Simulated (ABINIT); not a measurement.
# A GW chain in ABINIT: SnS2 (Berndtite-2T), part 2 of 3

Aim: the G0W0 gap of SnS2 (Berndtite-2T) on PBEsol, step by step.

ABINIT 10.8.3; PBEsol and many-body steps on it, plane waves. Known limits of the many-body steps: not at the basis limit; no spin-orbit coupling; coarse k mesh.

So far. Step 2 (Ground state): The gap is indirect, with the least direct gap 0.49 eV higher.

The database entry behind the starting cell differs from later determinations by our own check (c about 0.5 % short), so it need not match the best structure at ambient conditions.

## 3. Bands along the symmetry lines

Level of this step: DFT, PBEsol, plane waves, norm-conserving pseudopotentials (ABINIT).

Levels along a band path, at the cheap level, show where the edges lie and whether the meshes to come will hold them.

The input, run.abi:

```
acell 3*1.0 Angstrom
rprim 
  3.639000000016 -0.000000000004 0.000000000000
  -1.819500000005 3.151466444388 0.000000000000
  0.000000000000 0.000000000000 5.868000000000
ntypat 2
znucl 50 16
natom 3
typat 1 2 2
xred 
  0.000000000000 0.000000000000 0.000000000000
  0.333333333333 0.666666666667 0.250000000000
  0.666666666667 0.333333333333 0.750000000000
pp_dirpath "pseudos"
pseudos "Sn.upf, S.upf"
ecut 38
iscf -2
irdden 1
kptopt 0
nkpt 75
kpt 
  0.00000000 0.00000000 0.00000000
  0.06250000 0.00000000 0.00000000
  0.12500000 0.00000000 0.00000000
  0.18750000 0.00000000 0.00000000
  0.25000000 0.00000000 0.00000000
  0.31250000 0.00000000 0.00000000
  0.37500000 0.00000000 0.00000000
  0.43750000 0.00000000 0.00000000
  0.50000000 0.00000000 0.00000000
  0.47916667 0.04166667 0.00000000
  0.45833333 0.08333333 0.00000000
  0.43750000 0.12500000 0.00000000
  0.41666666 0.16666666 0.00000000
  0.39583333 0.20833333 0.00000000
  0.37500000 0.25000000 0.00000000
  0.35416666 0.29166666 0.00000000
  0.33333333 0.33333333 0.00000000
  0.29166666 0.29166666 0.00000000
  0.25000000 0.25000000 0.00000000
  0.20833333 0.20833333 0.00000000
  0.16666666 0.16666666 0.00000000
  0.12500000 0.12500000 0.00000000
  0.08333333 0.08333333 0.00000000
  0.04166667 0.04166667 0.00000000
  0.00000000 0.00000000 0.00000000
  0.00000000 0.00000000 0.06250000
  0.00000000 0.00000000 0.12500000
  0.00000000 0.00000000 0.18750000
  0.00000000 0.00000000 0.25000000
  0.00000000 0.00000000 0.31250000
  0.00000000 0.00000000 0.37500000
  0.00000000 0.00000000 0.43750000
  0.00000000 0.00000000 0.50000000
  0.06250000 0.00000000 0.50000000
  0.12500000 0.00000000 0.50000000
  0.18750000 0.00000000 0.50000000
  0.25000000 0.00000000 0.50000000
  0.31250000 0.00000000 0.50000000
  0.37500000 0.00000000 0.50000000
  0.43750000 0.00000000 0.50000000
  0.50000000 0.00000000 0.50000000
  0.47916667 0.04166667 0.50000000
  0.45833333 0.08333333 0.50000000
  0.43750000 0.12500000 0.50000000
  0.41666666 0.16666666 0.50000000
  0.39583333 0.20833333 0.50000000
  0.37500000 0.25000000 0.50000000
  0.35416666 0.29166666 0.50000000
  0.33333333 0.33333333 0.50000000
  0.29166666 0.29166666 0.50000000
  0.25000000 0.25000000 0.50000000
  0.20833333 0.20833333 0.50000000
  0.16666666 0.16666666 0.50000000
  0.12500000 0.12500000 0.50000000
  0.08333333 0.08333333 0.50000000
  0.04166667 0.04166667 0.50000000
  0.00000000 0.00000000 0.50000000
  0.50000000 0.00000000 0.50000000
  0.50000000 0.00000000 0.43750000
  0.50000000 0.00000000 0.37500000
  0.50000000 0.00000000 0.31250000
  0.50000000 0.00000000 0.25000000
  0.50000000 0.00000000 0.18750000
  0.50000000 0.00000000 0.12500000
  0.50000000 0.00000000 0.06250000
  0.50000000 0.00000000 0.00000000
  0.33333333 0.33333333 0.50000000
  0.33333333 0.33333333 0.43750000
  0.33333333 0.33333333 0.37500000
  0.33333333 0.33333333 0.31250000
  0.33333333 0.33333333 0.25000000
  0.33333333 0.33333333 0.18750000
  0.33333333 0.33333333 0.12500000
  0.33333333 0.33333333 0.06250000
  0.33333333 0.33333333 0.00000000
istwfk *1
nband 27
nbdbuf 5
tolwfr 1e-07
nstep 50
prtwf 0
prtvol 0
indata_prefix "in"
outdata_prefix "out"
tmpdata_prefix "tmp"
```

Started as:

```bash
> OMP_NUM_THREADS=1 mpirun -n 4 abinit run.abi > log
```

Numbers of over 12 decimals in the logs are rounded to 6 here.

Output:

```text
.Version 10.8.3 of ABINIT. v10.8.2 released Aug 2026.

 Symmetries : space group P-3 m 1 (#164); Bravais hP (primitive hexag.)
[... echo of the input left out ...]
== DATASET  1 ==================================================================
-   mpi_nproc: 4, omp_nthreads: 1 (-1 if OMP is not activated)

--- !DatasetInfo
iteration_state: {dtset: 1, }
dimensions: {natom: 3, nkpt: 75, mband: 27, nsppol: 1, nspinor: 1, nspden: 1, mpw: 5155, }
cutoff_energies: {ecut:  38.0, pawecutdg:  -1.0, }
electrons: {nelect:   3.40000000E+01, charge:   0.00000000E+00, occopt:   1.00000000E+00, tsmear:   1.00000000E-02, }

 Real(R)+Recip(G) space primitive vectors, cartesian coordinates (Bohr,Bohr^-1):
 R(1)=  6.8767134  0.0000000  0.0000000  G(1)=  0.1454183  0.0839573  0.0000000
 R(2)= -3.4383567  5.9554085  0.0000000  G(2)=  0.0000000  0.1679146  0.0000000
 R(3)=  0.0000000  0.0000000 11.0889129  G(3)=  0.0000000  0.0000000  0.0901802
 Unit cell volume ucvol=  4.5413131E+02 bohr^3
 Angles (23,13,12)=  9.00000000E+01  9.00000000E+01  1.20000000E+02 degrees

 getcut: wavevector=  0.0000  0.0000  0.0000  ngfft=  40  40  64
         ecut(hartree)=     38.000   => boxcut(ratio)=   2.07986

--- Pseudopotential description ------------------------------------------------
- Sn Generated using ONCVPSP code by D. R. Hamann
- 50.00000  22.00000  180301                  znucl, zion, pspdat
12 -116133 2 -1 1628                          pspcod,pspxc,lmax,lloc,mmax
     nproj     2     2     2
  pspatm : epsatm=   27.40034533
         --- l  ekb(1:nproj) -->
             0    9.713037   -0.634809
             1    4.010174   -0.276233
             2   -2.400688   -0.611864
 pspatm: atomic psp has been read  and splines computed

- S Generated using ONCVPSP code by D. R. Hamann
- 16.00000   6.00000  180301                  znucl, zion, pspdat
12 -116133 2 -1 1146                          pspcod,pspxc,lmax,lloc,mmax
     nproj     2     2     2
  pspatm : epsatm=    8.71840686
         --- l  ekb(1:nproj) -->
[...]
pspatm: atomic psp has been read  and splines computed

--------------------------------------------------------------------------------

================================================================================
 prteigrs : about to open file out_EIG
 Non-SCF case, kpt    1 (  0.00000  0.00000  0.00000), residuals and eigenvalues=
  4.61E-08  1.71E-08  2.58E-08  1.36E-08  4.44E-08  5.20E-08  1.34E-08  2.20E-08
  6.83E-08  5.65E-08  8.91E-08  3.11E-08  4.19E-08  6.31E-08  3.52E-08  7.48E-08
  6.41E-08  8.32E-08  3.79E-08  5.11E-08  7.61E-08  5.08E-08  2.72E-08  1.15E-06
[...]
-4.5558E+00 -2.9322E+00 -2.9322E+00 -2.9320E+00 -5.9191E-01 -5.9191E-01
 -5.9014E-01 -5.8910E-01 -5.8910E-01 -3.3419E-01 -2.5602E-01 -3.3605E-02
  1.5271E-01  1.5271E-01  1.6299E-01  1.6299E-01  1.7728E-01  2.4561E-01
[...]
Non-SCF case, kpt    2 (  0.06250  0.00000  0.00000), residuals and eigenvalues=
[...]
Non-SCF case, kpt    3 (  0.12500  0.00000  0.00000), residuals and eigenvalues=
[...]
Non-SCF case, kpt   74 (  0.33333  0.33333  0.06250), residuals and eigenvalues=
[...]
Non-SCF case, kpt   75 (  0.33333  0.33333  0.00000), residuals and eigenvalues=
[...]
4.3000E-02  4.3000E-02  5.6014E-02  1.2330E-01  1.2330E-01  2.4893E-01
  4.3134E-01  4.3134E-01  4.5954E-01  4.6090E-01  5.0041E-01  5.0041E-01
[...]
--- !ResultsGS
iteration_state: {dtset: 1, }
comment   : Summary of ground state results
lattice_vectors:
- [  6.8767134,  -0.0000000,   0.0000000, ]
- [ -3.4383567,   5.9554085,   0.0000000, ]
- [  0.0000000,   0.0000000,  11.0889129, ]
lattice_lengths: [   6.87671,    6.87671,   11.08891, ]
lattice_angles: [ 90.000,  90.000, 120.000, ] # degrees, (23, 13, 12)
lattice_volume:   4.5413131E+02
convergence: {deltae:  0.000E+00, res2:  0.000E+00, residm:  9.991E-08, diffor:  0.000E+00, }
etotal    :  -2.43499498E+02
entropy   :   0.00000000E+00
fermie    :   1.77283195E-01
cartesian_stress_tensor: null
pressure_GPa: null
xred      :
- [  0.0000E+00,   0.0000E+00,   0.0000E+00, Sn]
- [  3.3333E-01,   6.6667E-01,   2.5000E-01,  S]
- [  6.6667E-01,   3.3333E-01,   7.5000E-01,  S]
cartesian_forces: null
force_length_stats: {min: null, max: null, mean: null, }

 Integrated electronic density in atomic spheres:
 ------------------------------------------------
 Atom  Sphere_radius  Integrated_density
[...]
================================================================================

 ----iterations are completed or convergence reached----

 Mean square residual over all n,k,spin=   45.271E-09; max=  99.911E-09
 reduced coordinates (array xred) for    3 atoms
[...]
cartesian coordinates (angstrom) at end:
    1      0.000000     0.000000     0.000000
    2      2e-12     2.100978     1.467000
    3      1.819500     1.050489     4.401000
 length scales=  1.889726125908  1.889726125908  1.889726125908 bohr
              =  1.000000000000  1.000000000000  1.000000000000 angstroms
 prteigrs : about to open file out_EIG
 Eigenvalues (hartree) for nkpt=  75  k points:
 kpt#   1, nband= 27, wtk=  1.00000, kpt=  0.0000  0.0000  0.0000 (reduced coord)
[...]
kpt#   2, nband= 27, wtk=  1.00000, kpt=  0.0625  0.0000  0.0000 (reduced coord)
[...]
kpt#   3, nband= 27, wtk=  1.00000, kpt=  0.1250  0.0000  0.0000 (reduced coord)
[...]
kpt#  74, nband= 27, wtk=  1.00000, kpt=  0.3333  0.3333  0.0625 (reduced coord)
[...]
0.63189    0.63558    0.66245
 kpt#  75, nband= 27, wtk=  1.00000, kpt=  0.3333  0.3333  0.0000 (reduced coord)
[...]
-0.58811   -0.24005   -0.24005   -0.09147    0.04300    0.04300    0.05601    0.12330
   0.12330    0.24893    0.43134    0.43134    0.45954    0.46090    0.50041    0.50041
   0.63251    0.63286    0.65016

== END DATASET(S) ==============================================================
================================================================================

 -outvars: echo values of variables after computation  --------
            nband          27
             nkpt          75
          spgroup         164
 [... the other variables as echoed above ...]

 Calculation completed.
```

Wall time 41 s (4 MPI ranks of Arm Neoverse V1, shared host); peak memory 0.42 GiB.

Numbers from this step:

```yaml
gap: 1.322 eV
k_of_the_valence_top: 0.0417, 0.0417, 0
k_of_the_conduction_bottom: 0.5, 0, 0.3125
least_direct_gap: 1.859 eV
```

The gap is 1.322 eV, −0.044 eV from the run before at this level.

Electronic bands along the path, in eV, zero at the top of the highest filled band:

| point | band 14 | band 15 | band 16 | band 17 | band 18 | band 19 | band 20 | band 21 |
| --- | --- | --- | --- | --- | --- | --- | --- | --- |
| Γ | -0.68 | -0.40 | -0.40 | -0.01 | 1.85 | 3.50 | 5.33 | 5.33 |
| M | -2.82 | -2.63 | -1.10 | -0.32 | 1.63 | 4.33 | 5.76 | 6.03 |
| K | -3.66 | -3.31 | -1.48 | -1.48 | 1.94 | 6.91 | 6.91 | 7.67 |
| Γ | -0.68 | -0.40 | -0.40 | -0.01 | 1.85 | 3.50 | 5.33 | 5.33 |
| A | -0.77 | -0.77 | -0.26 | -0.26 | 3.05 | 3.58 | 5.06 | 5.06 |
| L | -2.46 | -1.87 | -0.78 | -0.68 | 1.40 | 4.55 | 5.40 | 6.22 |
| H | -4.19 | -3.70 | -0.38 | -0.38 | 3.02 | 5.24 | 5.24 | 6.99 |
| A | -0.77 | -0.77 | -0.26 | -0.26 | 3.05 | 3.58 | 5.06 | 5.06 |
| jump to L | -2.46 | -1.87 | -0.78 | -0.68 | 1.40 | 4.55 | 5.40 | 6.22 |
| M | -2.82 | -2.63 | -1.10 | -0.32 | 1.63 | 4.33 | 5.76 | 6.03 |
| jump to H | -4.19 | -3.70 | -0.38 | -0.38 | 3.02 | 5.24 | 5.24 | 6.99 |
| K | -3.66 | -3.31 | -1.48 | -1.48 | 1.94 | 6.91 | 6.91 | 7.67 |

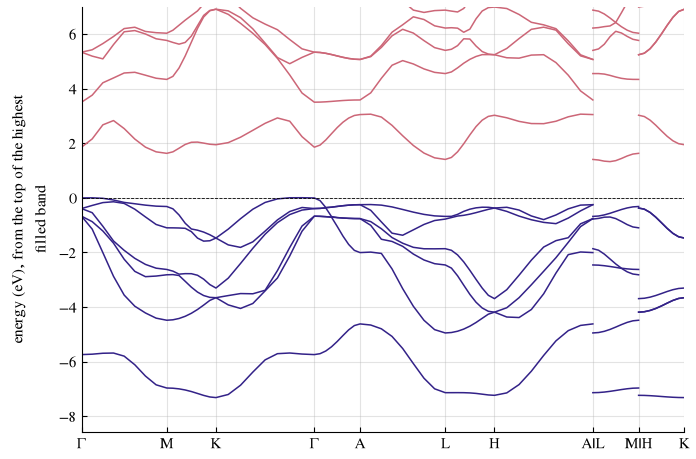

Electronic bands along the path; lines of filled and empty bands in two colours.

## 4. Empty states on the mesh, 3×3×2 mesh, 242 bands

The sums over transitions need many empty states on a uniform mesh; this step solves for them.

The input, run.abi:

```
acell 3*1.0 Angstrom
rprim 
  3.639000000016 -0.000000000004 0.000000000000
  -1.819500000005 3.151466444388 0.000000000000
  0.000000000000 0.000000000000 5.868000000000
ntypat 2
znucl 50 16
natom 3
typat 1 2 2
xred 
  0.000000000000 0.000000000000 0.000000000000
  0.333333333333 0.666666666667 0.250000000000
  0.666666666667 0.333333333333 0.750000000000
pp_dirpath "pseudos"
pseudos "Sn.upf, S.upf"
ecut 38
ngkpt 3 3 2
nshiftk 1
shiftk 0 0 0
kptopt 1
chksymbreak 0
iscf -2
irdden 1
istwfk *1
nband 242
nbdbuf 22
tolwfr 1e-09
nstep 60
prtvol 0
indata_prefix "in"
outdata_prefix "out"
tmpdata_prefix "tmp"
```

Output:

```text
.Version 10.8.3 of ABINIT. v10.8.2 released Aug 2026.

 Symmetries : space group P-3 m 1 (#164); Bravais hP (primitive hexag.)
[... echo of the input left out ...]
== DATASET  1 ==================================================================
-   mpi_nproc: 4, omp_nthreads: 1 (-1 if OMP is not activated)

--- !DatasetInfo
iteration_state: {dtset: 1, }
dimensions: {natom: 3, nkpt: 6, mband: 242, nsppol: 1, nspinor: 1, nspden: 1, mpw: 5155, }
cutoff_energies: {ecut:  38.0, pawecutdg:  -1.0, }
electrons: {nelect:   3.40000000E+01, charge:   0.00000000E+00, occopt:   1.00000000E+00, tsmear:   1.00000000E-02, }

 Real(R)+Recip(G) space primitive vectors, cartesian coordinates (Bohr,Bohr^-1):
 R(1)=  6.8767134  0.0000000  0.0000000  G(1)=  0.1454183  0.0839573  0.0000000
 R(2)= -3.4383567  5.9554085  0.0000000  G(2)=  0.0000000  0.1679146  0.0000000
 R(3)=  0.0000000  0.0000000 11.0889129  G(3)=  0.0000000  0.0000000  0.0901802
 Unit cell volume ucvol=  4.5413131E+02 bohr^3
 Angles (23,13,12)=  9.00000000E+01  9.00000000E+01  1.20000000E+02 degrees

 getcut: wavevector=  0.0000  0.0000  0.0000  ngfft=  40  40  64
         ecut(hartree)=     38.000   => boxcut(ratio)=   2.07986

--- Pseudopotential description ------------------------------------------------
- Sn Generated using ONCVPSP code by D. R. Hamann
- 50.00000  22.00000  180301                  znucl, zion, pspdat
12 -116133 2 -1 1628                          pspcod,pspxc,lmax,lloc,mmax
     nproj     2     2     2
  pspatm : epsatm=   27.40034533
         --- l  ekb(1:nproj) -->
             0    9.713037   -0.634809
             1    4.010174   -0.276233
             2   -2.400688   -0.611864
 pspatm: atomic psp has been read  and splines computed

- S Generated using ONCVPSP code by D. R. Hamann
- 16.00000   6.00000  180301                  znucl, zion, pspdat
12 -116133 2 -1 1146                          pspcod,pspxc,lmax,lloc,mmax
     nproj     2     2     2
  pspatm : epsatm=    8.71840686
         --- l  ekb(1:nproj) -->
[...]
pspatm: atomic psp has been read  and splines computed

--------------------------------------------------------------------------------

================================================================================
 prteigrs : about to open file out_EIG
 Non-SCF case, kpt    1 (  0.00000  0.00000  0.00000), residuals and eigenvalues=
  3.65E-10  2.96E-10  4.17E-10  5.20E-10  5.22E-10  8.14E-10  3.89E-10  3.58E-10
  4.00E-10  1.20E-10  1.80E-10  2.20E-10  1.98E-10  4.45E-10  1.64E-10  2.95E-10
  1.85E-10  2.50E-10  1.50E-10  1.05E-10  2.44E-10  1.90E-10  1.44E-10  3.05E-10
[...]
1.93E-04  3.46E-04
 -4.5558E+00 -2.9322E+00 -2.9322E+00 -2.9320E+00 -5.9191E-01 -5.9191E-01
 -5.9014E-01 -5.8910E-01 -5.8910E-01 -3.3419E-01 -2.5602E-01 -3.3605E-02
  1.5271E-01  1.5271E-01  1.6299E-01  1.6299E-01  1.7728E-01  2.4561E-01
[...]
4.3568E+00  4.3570E+00  4.3688E+00  4.3688E+00  4.3725E+00  4.3891E+00
  4.4157E+00  4.4157E+00  4.4203E+00  4.4203E+00  4.4488E+00  4.4557E+00
  4.4560E+00  4.4974E+00
 prteigrs : prtvol=0 or 1, do not print more k-points.

--- !ResultsGS
iteration_state: {dtset: 1, }
comment   : Summary of ground state results
lattice_vectors:
- [  6.8767134,  -0.0000000,   0.0000000, ]
- [ -3.4383567,   5.9554085,   0.0000000, ]
- [  0.0000000,   0.0000000,  11.0889129, ]
lattice_lengths: [   6.87671,    6.87671,   11.08891, ]
lattice_angles: [ 90.000,  90.000, 120.000, ] # degrees, (23, 13, 12)
lattice_volume:   4.5413131E+02
convergence: {deltae:  0.000E+00, res2:  0.000E+00, residm:  9.947E-10, diffor:  0.000E+00, }
etotal    :  -2.43499498E+02
entropy   :   0.00000000E+00
fermie    :   1.77283195E-01
cartesian_stress_tensor: null
pressure_GPa: null
xred      :
- [  0.0000E+00,   0.0000E+00,   0.0000E+00, Sn]
- [  3.3333E-01,   6.6667E-01,   2.5000E-01,  S]
- [  6.6667E-01,   3.3333E-01,   7.5000E-01,  S]
cartesian_forces: null
force_length_stats: {min: null, max: null, mean: null, }

 Integrated electronic density in atomic spheres:
 ------------------------------------------------
 Atom  Sphere_radius  Integrated_density
[...]
================================================================================

 ----iterations are completed or convergence reached----

 Mean square residual over all n,k,spin=   36.987E-11; max=  99.465E-11
 reduced coordinates (array xred) for    3 atoms
[...]
0.333333333333      0.666666666667      0.250000000000
       0.666666666667      0.333333333333      0.750000000000

 cartesian coordinates (angstrom) at end:
    1      0.000000     0.000000     0.000000
    2      2e-12     2.100978     1.467000
    3      1.819500     1.050489     4.401000
 length scales=  1.889726125908  1.889726125908  1.889726125908 bohr
              =  1.000000000000  1.000000000000  1.000000000000 angstroms
 prteigrs : about to open file out_EIG
 Eigenvalues (hartree) for nkpt=   6  k points:
 kpt#   1, nband=242, wtk=  0.05556, kpt=  0.0000  0.0000  0.0000 (reduced coord)
[...]
4.33358    4.33358    4.35681    4.35684    4.35684    4.35697    4.36883    4.36883
   4.37253    4.38912    4.41574    4.41574    4.42029    4.42030    4.44879    4.45566
   4.45603    4.49743
 prteigrs : prtvol=0 or 1, do not print more k-points.

== END DATASET(S) ==============================================================
================================================================================

 -outvars: echo values of variables after computation  --------
            nband         242
             nkpt           6
          spgroup         164
 [... the other variables as echoed above ...]

 Calculation completed.
```

The job ended after 2 min (4 MPI ranks; peak memory 0.43 GiB; 8 min of CPU time).

Numbers from this step:

```
gap                                                           : 1.819 eV
k of the valence top                                          : 0, 0, 0
k of the conduction bottom                                    : 0.3333, 0, 0.5
least direct gap                                              : 1.859 eV
k points computed                                             : 6
lowest point of the top converged band, above the valence top : 110.1868 eV
```

On this mesh the gap is 1.819 eV. The earlier step found 1.366 eV, so this mesh misses an edge.

(Continued in part 3 of 3.)

[Paths, hosts, dates, memory and timing lines, banners, echoed tables and standing remarks are left out of the program output.]

[Logs are printed without paths, hosts, clocks, repeated set-up lines and the standing remarks that a program may print on its own settings, such as how far it seeks lower states.]

[Runs of the session that timed out or met a known fault of the program may be left out.]

[Hosts, paths, dates, database ids (printed as entryN), source tags and the programs' standing remarks are cut or masked in the printed files.]

[G0W0 gaps are taken among the corrected bands and points alone; a level outside them can change the order at an edge.]

[Where the unnamed code stands beside ABINIT at settings called matched, ABINIT's density can come from a denser mesh and the files from another edition; pairs whose starting gaps differed by over 0.03 eV were left out, so agreement reads better than it is.]
